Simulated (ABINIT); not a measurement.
# Quasiparticle gap of BaO (Fm-3m) in ABINIT, part 2 of 2

How does a plane-wave GW calculation on BaO (Fm-3m) run from the first input to the gap?

ABINIT 10.8.3; LDA and many-body steps on it, plane waves. Known limits of the many-body steps: not at the basis limit; no spin-orbit coupling; coarse k mesh.

So far. Step 2 (Ground state): The gap is direct, at (0.500, 0.500, 0.000). Step 3 (Bands along the symmetry lines): The gap is 1.801 eV, as in the run before at this level.

The database entry behind the starting cell differs from later determinations by our own check (about 0.7 % short), so it need not match the best structure at ambient conditions.

### 4. Empty states on the mesh, 4×4×4 mesh, 50 bands

Level of this step: DFT, LDA, plane waves, norm-conserving pseudopotentials (ABINIT).

The sums over transitions need many empty states on a uniform mesh; this step solves for them.

run.abi reads:

```
acell 3*1.0 Angstrom
rprim 
  -0.000000000000 2.750000000000 2.750000000000
  2.750000000000 -0.000000000000 2.750000000000
  2.750000000000 2.750000000000 -0.000000000000
ntypat 2
znucl 56 8
natom 2
typat 1 2
xred 
  0.000000000000 0.000000000000 0.000000000000
  0.500000000000 0.500000000000 0.500000000000
pp_dirpath "pseudos"
pseudos "Ba.upf, O.upf"
ecut 36
ngkpt 4 4 4
nshiftk 1
shiftk 0 0 0
kptopt 1
chksymbreak 0
iscf -2
irdden 1
istwfk *1
nband 50
nbdbuf 4
tolwfr 1e-09
nstep 60
prtvol 0
indata_prefix "in"
outdata_prefix "out"
tmpdata_prefix "tmp"
```

Started as:

```
> OMP_NUM_THREADS=1 mpirun -n 4 abinit run.abi > log
```

Numbers of over 12 decimals in the logs are rounded to 6 here.

What it wrote:

```text
.Version 10.8.3 of ABINIT. v10.8.2 released Aug 2026.

 Symmetries : space group Fm -3 m (#225); Bravais cF (face-center cubic)
[... echo of the input left out ...]
== DATASET  1 ==================================================================
-   mpi_nproc: 4, omp_nthreads: 1 (-1 if OMP is not activated)

--- !DatasetInfo
iteration_state: {dtset: 1, }
dimensions: {natom: 2, nkpt: 8, mband: 50, nsppol: 1, nspinor: 1, nspden: 1, mpw: 2914, }
cutoff_energies: {ecut:  36.0, pawecutdg:  -1.0, }
electrons: {nelect:   1.60000000E+01, charge:   0.00000000E+00, occopt:   1.00000000E+00, tsmear:   1.00000000E-02, }

 Real(R)+Recip(G) space primitive vectors, cartesian coordinates (Bohr,Bohr^-1):
 R(1)=  0.0000000  5.1967468  5.1967468  G(1)= -0.0962140  0.0962140  0.0962140
 R(2)=  5.1967468  0.0000000  5.1967468  G(2)=  0.0962140 -0.0962140  0.0962140
 R(3)=  5.1967468  5.1967468  0.0000000  G(3)=  0.0962140  0.0962140 -0.0962140
 Unit cell volume ucvol=  2.8068854E+02 bohr^3
 Angles (23,13,12)=  6.00000000E+01  6.00000000E+01  6.00000000E+01 degrees

 getcut: wavevector=  0.0000  0.0000  0.0000  ngfft=  40  40  40
         ecut(hartree)=     36.000   => boxcut(ratio)=   2.01510

--- Pseudopotential description ------------------------------------------------
- Ba Generated using ONCVPSP code by D. R. Hamann
- 56.00000  10.00000  180309                  znucl, zion, pspdat
12 -1012 2 -1 1912                            pspcod,pspxc,lmax,lloc,mmax
     nproj     2     2     2
  pspatm : epsatm=   25.95172157
         --- l  ekb(1:nproj) -->
             0    6.668455    0.685657
             1    5.046948    0.410312
             2    2.551809    0.419281
 pspatm: atomic psp has been read  and splines computed

- O Generated using ONCVPSP code by D. R. Hamann
-  8.00000   6.00000  201201                  znucl, zion, pspdat
12 -1012 2 -1 926                             pspcod,pspxc,lmax,lloc,mmax
     nproj     2     2     1
  pspatm : epsatm=    6.27558587
         --- l  ekb(1:nproj) -->
[...]
2   -1.033686
 pspatm: atomic psp has been read  and splines computed

--------------------------------------------------------------------------------

================================================================================
 prteigrs : about to open file out_EIG
 Non-SCF case, kpt    1 (  0.00000  0.00000  0.00000), residuals and eigenvalues=
  5.10E-10  2.26E-10  8.05E-11  2.42E-10  6.78E-10  5.03E-11  2.77E-10  4.21E-10
  5.08E-11  1.03E-10  2.95E-10  6.96E-10  5.33E-11  3.83E-10  4.14E-10  1.22E-10
  3.24E-10  7.69E-10  2.36E-10  4.45E-10  5.70E-10  1.20E-10  1.54E-10  5.57E-10
[...]
2.29E-06  2.45E-06
 -7.4914E-01 -3.4096E-01 -1.7546E-01 -1.7546E-01 -1.7546E-01  1.8349E-01
  1.8349E-01  1.8349E-01  3.2599E-01  3.7068E-01  3.7068E-01  3.7068E-01
  4.5780E-01  4.5780E-01  5.3982E-01  8.6013E-01  8.6013E-01  8.6013E-01
[...]
1.6935E+00  1.6985E+00  1.6985E+00  1.6985E+00  1.7811E+00  1.7811E+00
  1.7811E+00  1.8075E+00  1.8075E+00  1.8075E+00  1.8775E+00  1.8775E+00
  1.8775E+00  1.9416E+00
 prteigrs : prtvol=0 or 1, do not print more k-points.

--- !ResultsGS
iteration_state: {dtset: 1, }
comment   : Summary of ground state results
lattice_vectors:
- [ -0.0000000,   5.1967468,   5.1967468, ]
- [  5.1967468,  -0.0000000,   5.1967468, ]
- [  5.1967468,   5.1967468,  -0.0000000, ]
lattice_lengths: [   7.34931,    7.34931,    7.34931, ]
lattice_angles: [ 60.000,  60.000,  60.000, ] # degrees, (23, 13, 12)
lattice_volume:   2.8068854E+02
convergence: {deltae:  0.000E+00, res2:  0.000E+00, residm:  9.772E-10, diffor:  0.000E+00, }
etotal    :  -4.47870849E+01
entropy   :   0.00000000E+00
fermie    :   2.00147958E-01
cartesian_stress_tensor: null
pressure_GPa: null
xred      :
- [  0.0000E+00,   0.0000E+00,   0.0000E+00, Ba]
- [  5.0000E-01,   5.0000E-01,   5.0000E-01,  O]
cartesian_forces: null
force_length_stats: {min: null, max: null, mean: null, }

 Integrated electronic density in atomic spheres:
 ------------------------------------------------
 Atom  Sphere_radius  Integrated_density
[...]
================================================================================

 ----iterations are completed or convergence reached----

 Mean square residual over all n,k,spin=   39.354E-11; max=  97.720E-11
 reduced coordinates (array xred) for    2 atoms
       0.000000000000      0.000000000000      0.000000000000
       0.500000000000      0.500000000000      0.500000000000

 cartesian coordinates (angstrom) at end:
    1      0.000000     0.000000     0.000000
    2      2.750000     2.750000     2.750000
 length scales=  1.889726125908  1.889726125908  1.889726125908 bohr
              =  1.000000000000  1.000000000000  1.000000000000 angstroms
 prteigrs : about to open file out_EIG
 Eigenvalues (hartree) for nkpt=   8  k points:
 kpt#   1, nband= 50, wtk=  0.01563, kpt=  0.0000  0.0000  0.0000 (reduced coord)
[...]
1.51580    1.55180    1.55180    1.55180    1.69353    1.69850    1.69850    1.69850
   1.78107    1.78107    1.78107    1.80751    1.80751    1.80751    1.87754    1.87754
   1.87754    1.94161
 prteigrs : prtvol=0 or 1, do not print more k-points.

== END DATASET(S) ==============================================================
================================================================================

 -outvars: echo values of variables after computation  --------
            nband          50
             nkpt           8
          spgroup         225
 [... the other variables as echoed above ...]

 Calculation completed.
```

It took 7.3 s on 4 MPI ranks of Arm Neoverse V1, shared host; peak memory 0.26 GiB.

Numbers from this step:

| Property | Result |
| --- | --- |
| gap | 1.801 eV |
| k of the valence top | 0.5, 0.5, 0 |
| k of the conduction bottom | 0.5, 0.5, 0 |
| least direct gap | 1.801 eV |
| k points computed | 8 |
| lowest point of the top converged band, above the valence top | 43.74 eV |

On this mesh the gap is 1.801 eV.

### 5. Screening, 4×4×4 mesh, 46 bands, screening to 106.1 eV

The RPA dielectric matrix is built and inverted for each q.

This step: RPA screening on LDA, plane waves, norm-conserving pseudopotentials.

Edit run.abi of step 4 so:

```diff
@@ -20,10 +20,11 @@
 chksymbreak 0
-iscf -2
-irdden 1
 istwfk *1
-nband 50
-nbdbuf 4
-tolwfr 1e-09
-nstep 60
-prtvol 0
+occopt 1
+irdwfk 1
+optdriver 3
+nband 46
+ecuteps 3.9
+inclvkb 2
+awtr 1
+symchi 1
 indata_prefix "in"
```

What it wrote:

```text
.Version 10.8.3 of ABINIT. v10.8.2 released Aug 2026.

 Symmetries : space group Fm -3 m (#225); Bravais cF (face-center cubic)
[... echo of the input left out ...]
== DATASET  1 ==================================================================
-   mpi_nproc: 4, omp_nthreads: 1 (-1 if OMP is not activated)

--- !DatasetInfo
iteration_state: {dtset: 1, }
dimensions: {natom: 2, nkpt: 8, mband: 46, nsppol: 1, nspinor: 1, nspden: 1, mpw: 2914, }
cutoff_energies: {ecut:  36.0, pawecutdg:  -1.0, }
electrons: {nelect:   1.60000000E+01, charge:   0.00000000E+00, occopt:   1.00000000E+00, tsmear:   1.00000000E-02, }

 SCREENING: Calculation of the susceptibility and dielectric matrices

 Based on a program developped by R.W. Godby, V. Olevano, G. Onida, and L. Reining.
 Incorporated in ABINIT by V. Olevano, G.-M. Rignanese, and M. Torrent.
.Using double precision arithmetic ; gwpc =  8

[... cell and pseudopotentials left out ...]
--------------------------------------------------------------------------------

 ==== K-mesh for the wavefunctions ====
 Number of points in the irreducible wedge :     8
[... list of points left out ...]
 Together with 48 symmetry operations and time-reversal symmetry
 yields    64 points in the full Brillouin Zone.

 ==== Q-mesh for the screening function ====
 Number of points in the irreducible wedge :     8
[... list of points left out ...]
 Together with 48 symmetry operations and time-reversal symmetry
 yields    64 points in the full Brillouin Zone.

 setmesh: FFT mesh size selected  =    27x   27x   27
          total number of points  =        19683

 vcoul_init : cutoff-mode = AUXILIARY_FUNCTION
 q-points for optical limit:   1
     1)      0.000010    0.000020    0.000030

- screening: taking advantage of time-reversal symmetry
- Maximum band index for partially occupied states nbvw = 8
- Remaining bands to be divided among processors   nbcw = 38
- Number of bands treated by each node ~9

 Number of electrons calculated from density =   16.0000; Expected =   16.0000
 average of density, n =  0.057003
 r_s =    1.6119
 omega_plasma =   23.0305 [eV]

 calculating chi0 at frequencies [eV] :
  1    0.000000E+00    0.000000E+00
  2    0.000000E+00    2.303049E+01

--------------------------------------------------------------------------------
  q-point number  1        q = ( 0.000000, 0.000000, 0.000000) [r.l.u.]
--------------------------------------------------------------------------------
[... chi0 elements left out ...]
 For q-point:  0.000010 0.000020 0.000030
  dielectric constant =   4.3451
  dielectric constant without local fields =   4.8199

  Average fulfillment of the sum rule on Im[epsilon] for q-point    1 :     60.02  [%]
[... wings left out ...]
  q-point number  2        q = ( 0.250000, 0.000000, 0.000000) [r.l.u.]
--------------------------------------------------------------------------------
[... chi0 elements left out ...]
  Average fulfillment of the sum rule on Im[epsilon] for q-point    2 :     80.40  [%]

 [... 6 further q-points ...]
```

Elapsed: 7.4 s, on 4 MPI ranks; peak memory 0.51 GiB.

This step gave:

```
ε∞ with local fields, on this mesh, along the program's q direction : 4.345
the same without local fields                                       : 4.820
plasma frequency                                                    : 23.03 eV
plane waves in the screening matrix                                 : 113
```

Local fields lower ε∞ by 10 %. On a Γ-centred mesh this coarse the value itself is usually too large, while a short band sum pulls it down.

### 6. Self-energy, 4×4×4 mesh, 46 bands, screening to 106.1 eV

The self-energy is evaluated for the states that the input lists, and the levels follow from it, in one-shot runs by the linearised quasiparticle equation.

This step: G0W0 on LDA, plane waves, norm-conserving pseudopotentials.

Edit run.abi of step 5 so:

```diff
@@ -23,8 +23,17 @@
 irdwfk 1
-optdriver 3
+optdriver 4
 nband 46
+gwcalctyp 0
+ecutsigx 36
+symsigma 1
+nkptgw 2
+kptgw 
+  0.5000000000 0.5000000000 0.0000000000
+  0.0000000000 0.0000000000 0.0000000000
+bdgw 
+  6 10
+  6 12
 ecuteps 3.9
-inclvkb 2
-awtr 1
-symchi 1
+irdscr 1
+ppmodel 1
 indata_prefix "in"
```

What it wrote:

```text
.Version 10.8.3 of ABINIT. v10.8.2 released Aug 2026.

 Symmetries : space group Fm -3 m (#225); Bravais cF (face-center cubic)
[... echo of the input left out ...]
== DATASET  1 ==================================================================
-   mpi_nproc: 4, omp_nthreads: 1 (-1 if OMP is not activated)

--- !DatasetInfo
iteration_state: {dtset: 1, }
dimensions: {natom: 2, nkpt: 8, mband: 46, nsppol: 1, nspinor: 1, nspden: 1, mpw: 2914, }
cutoff_energies: {ecut:  36.0, pawecutdg:  -1.0, }
electrons: {nelect:   1.60000000E+01, charge:   0.00000000E+00, occopt:   1.00000000E+00, tsmear:   1.00000000E-02, }

 SIGMA: Calculation of the GW corrections

 Based on a program developped by R.W. Godby, V. Olevano, G. Onida, and L. Reining.
 Incorporated in ABINIT by V. Olevano, G.-M. Rignanese, and M. Torrent.
.Using double precision arithmetic ; gwpc =  8

[... cell and pseudopotentials left out ...]
--------------------------------------------------------------------------------

 ==== K-mesh for the wavefunctions ====
 Number of points in the irreducible wedge :     8
[... list of points left out ...]
 Together with 48 symmetry operations and time-reversal symmetry
 yields    64 points in the full Brillouin Zone.

 ==== Q-mesh for screening function ====
 Number of points in the irreducible wedge :     8
[... list of points left out ...]
 Together with 48 symmetry operations and time-reversal symmetry
 yields    64 points in the full Brillouin Zone.

 vcoul_init : cutoff-mode = AUXILIARY_FUNCTION
 q-points for optical limit:   1
     1)      0.000010    0.000020    0.000030
 setmesh: FFT mesh size selected  =    40x   40x   40
          total number of points  =        64000

 Number of electrons calculated from density =   16.0000; Expected =   16.0000
 average of density, n =  0.057003
 r_s =    1.6119
 omega_plasma =   23.0305 [eV]

 === KS Band Gaps ===
  >>>> For spin  1
   Minimum direct gap =   1.8012 [eV], located at k-point      :   0.5000  0.5000  0.0000
   Fundamental gap    =   1.8012 [eV], Top of valence bands at :   0.5000  0.5000  0.0000
                                       Bottom of conduction at :   0.5000  0.5000  0.0000
 SIGMA fundamental parameters:
 PLASMON POLE MODEL  1
 number of plane-waves for SigmaX                 2891
 number of plane-waves for SigmaC and W            113
 number of plane-waves for wavefunctions          2891
 number of bands                                    46
 number of independent spin polarizations            1
 number of spinorial components                      1
 number of k-points in IBZ                           8
 number of q-points in IBZ                           8
 number of symmetry operations                      48
 number of k-points in BZ                           64
 number of q-points in BZ                           64
 number of frequencies for dSigma/dE                 9
 frequency step for dSigma/dE [eV]                0.25
 number of omega for Sigma on real axis              0
 max omega for Sigma on real axis  [eV]           0.00
 zcut for avoiding poles [eV]                     0.10

 EPSILON^-1 parameters (SCR file):
 dimension of the eps^-1 matrix on file            113
 dimension of the eps^-1 matrix used               113
 number of plane-waves for wavefunctions          2891
 number of bands                                    46
 number of q-points in IBZ                           8
 number of frequencies                               2
 number of real frequencies                          1
 number of imag frequencies                          1

 matrix elements of self-energy operator (all in [eV])

 Perturbative Calculation

--- !SelfEnergy_ee
iteration_state: {dtset: 1, }
kpoint     : [   0.500,    0.500,    0.000, ]
spin       : 1
KS_gap     :    1.801
QP_gap     :    3.094
Delta_QP_KS:    1.292
data: !SigmaeeData |
     Band     E0 <VxcDFT>   SigX SigC(E0)      Z dSigC/dE  Sig(E)    E-E0       E
        6   5.226 -18.429 -23.463   4.606   0.770  -0.298 -18.759  -0.329   4.897
        7   5.226 -18.429 -23.463   4.606   0.770  -0.298 -18.759  -0.329   4.897
        8   5.446 -18.417 -23.293   4.442   0.775  -0.290 -18.753  -0.336   5.110
        9   7.248  -9.085  -4.483  -3.472   0.847  -0.181  -8.128   0.956   8.204
       10  11.511 -11.877  -6.696  -3.636   0.837  -0.195 -10.585   1.293  12.804

--- !SelfEnergy_ee
iteration_state: {dtset: 1, }
kpoint     : [   0.000,    0.000,    0.000, ]
spin       : 1
KS_gap     :    3.878
QP_gap     :    5.200
Delta_QP_KS:    1.322
data: !SigmaeeData |
     Band     E0 <VxcDFT>   SigX SigC(E0)      Z dSigC/dE  Sig(E)    E-E0       E
        6   4.993 -18.277 -23.455   4.728   0.768  -0.302 -18.623  -0.346   4.647
        7   4.993 -18.277 -23.455   4.728   0.768  -0.302 -18.623  -0.346   4.647
        8   4.993 -18.277 -23.455   4.728   0.768  -0.302 -18.623  -0.346   4.647
        9   8.871  -9.772  -5.063  -3.550   0.842  -0.187  -8.796   0.976   9.847
       10  10.087 -10.115  -4.929  -3.749   0.842  -0.188  -8.904   1.210  11.297
       11  10.087 -10.115  -4.929  -3.749   0.842  -0.188  -8.904   1.210  11.297
       12  10.087 -10.115  -4.929  -3.749   0.842  -0.188  -8.904   1.210  11.297

== END DATASET(S) ==============================================================
================================================================================

 -outvars: echo values of variables after computation  --------
           etotal      0.0000000000E+00
            nband          46
             nkpt           8
          spgroup         225
 [... the other variables as echoed above ...]

 Calculation completed.
```

Run time: 3.9 s. Hardware: 4 MPI ranks; peak memory 0.54 GiB.

This step gave:

```
G0W0 gap on the points computed              : 3.094 eV
starting gap on the mesh                     : 1.801 eV
k of the valence top                         : 0.5, 0.5, 0
k of the conduction bottom                   : 0.5, 0.5, 0
Z at the valence top                         : 0.775
Z at the conduction bottom                   : 0.847
least direct G0W0 gap on the computed points : 3.094 eV
```

The gap on the mesh goes from 1.80 eV to 3.09 eV, a correction of +1.29 eV.

Limits: finite bands, cutoff and mesh; no spin-orbit coupling; coarse k mesh. v1 is the top filled band, c1 the lowest empty one. Levels before and after the correction, in eV, zero at the valence-band top of each column:

```csv
,conduction bottom,valence top
Kohn-Sham,1.80,0.00
G0W0,3.09,0.00
```

|  | level | energy (eV) |
| --- | --- | --- |
| Kohn-Sham | (0.5 0.5 0) v3-v2 | -0.220 |
| Kohn-Sham | (0.5 0.5 0) v1 | 0.000 |
| Kohn-Sham | (0.5 0.5 0) c1 | 1.801 |
| Kohn-Sham | (0.5 0.5 0) c2 | 6.065 |
| G0W0 | (0.5 0.5 0) v3-v2 | -0.213 |
| G0W0 | (0.5 0.5 0) v1 | 0.000 |
| G0W0 | (0.5 0.5 0) c1 | 3.094 |
| G0W0 | (0.5 0.5 0) c2 | 7.694 |

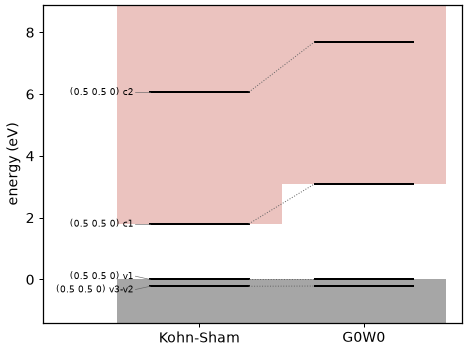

Levels before and after the correction. Shaded: valence and conduction bands.

### 7. Where the time went

Times are wall times on 4 MPI ranks of Arm Neoverse V1, shared host, good to a factor of about two.

```csv
step,time,share,memory (GiB)
ground state,7.9 s,22 %,0.28
bands along the symmetry lines,9 s,25 %,0.27
empty states on the mesh,7.3 s,21 %,0.26
screening,7.4 s,21 %,0.51
self-energy,3.9 s,11 %,0.54
```

### 8. Results

```
LDA gap              : 1.80 eV, direct
G0W0 gap on the mesh : 3.09 eV
GW settings          : 4×4×4 mesh, 46 bands, screening to 106.1 eV, Godby-Needs plasmon pole
known limits         : not at the basis limit; no spin-orbit coupling; coarse k mesh
```

**Reading.** G0W0 moves the gap on the mesh from 1.80 eV to 3.09 eV (+1.29 eV), with Z of 0.78 and 0.85 at the edges. Local fields lower the RPA ε∞ on this mesh from 4.82 to 4.35; a Γ-centred mesh this coarse tends to raise both, most where the direct gap is narrow, while a short band sum lowers them. Only 2 of the mesh's irreducible points were corrected, so a valley elsewhere could overtake. Bands and cutoff are finite, so the gap is not at the basis limit. The miss can reach some tenths of an eV and take either sign; the mesh is an error of its own. In the G0W0 run levels were corrected at 2 k points alone, so a gap called «on the mesh» is the least over those, and an edge elsewhere would be missed. The 4×4×4 mesh is coarse for this cell, which bears on the long-range parts of exchange and screening. The many-body steps are scalar-relativistic: spin-orbit coupling is not in them.

[Paths, hosts, dates, memory and timing lines, banners, echoed tables and standing remarks are left out of the program output.]

[Logs are printed without paths, hosts, clocks, repeated set-up lines and the standing remarks that a program may print on its own settings, such as how far it seeks lower states.]

[Runs of the session that timed out or met a known fault of the program may be left out.]

[Hosts, paths, dates, database ids (printed as entryN), source tags and the programs' standing remarks are cut or masked in the printed files.]

[G0W0 gaps are taken among the corrected bands and points alone; a level outside them can change the order at an edge.]

[Where the unnamed code stands beside ABINIT at settings called matched, ABINIT's density can come from a denser mesh and the files from another edition; pairs whose starting gaps differed by over 0.03 eV were left out, so agreement reads better than it is.]
